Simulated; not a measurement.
# Spin-resolved bands of monolayer 1T-VS₂

A single sheet of 1T-VS₂, cut from the crystal (space group R3̄m), with relaxed atoms (a = 3.269 Å in the plane). The run ends with a net moment of 0.6 μB a cell. Taken from a PBEsol calculation by the program (a plane-wave cutoff of 420 eV and 12 × 12 × 1 k-points). Zero is the Fermi level.

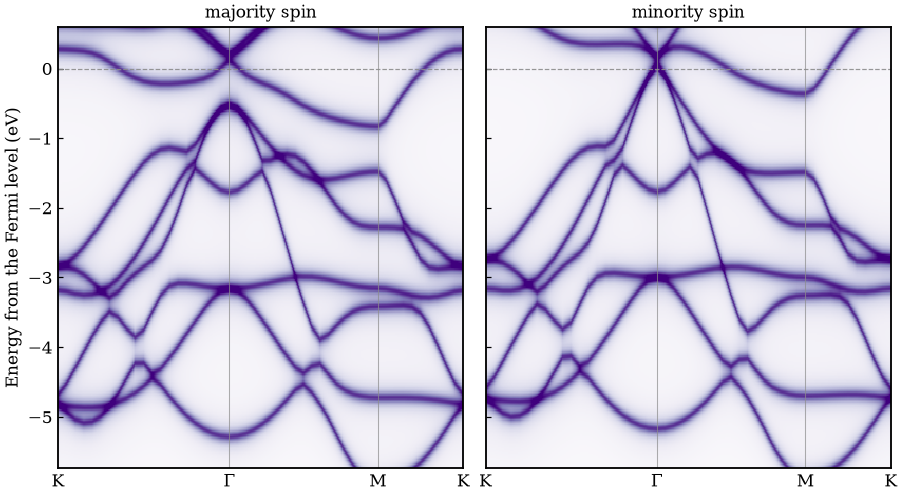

Both spins have states at or near the Fermi level along this path. At Γ, 6 majority and 4 minority levels are filled in the window shown. The state was reached from one start with parallel moments; other magnetic orders weren't compared here. Without a Hubbard U or exact exchange the splitting between the spins often comes out too small in compounds of this kind. For this picture levels are drawn 120 meV wide (full width at half height), and joined by number between the computed points, so a crossing can look like a narrow gap; dark means much weight. Whether VS₂ takes this crystal structure at room conditions isn't tested here. Spin–orbit coupling is left out.

The run (SCF, states at listed k-points, fields at the nuclei and DOS, PBEsol, spin-polarised, VS2, 3 atoms, k-mesh 12×12×1, cutoff 420 eV) took 14 s on 2 threads of Arm Neoverse V1, shared host.
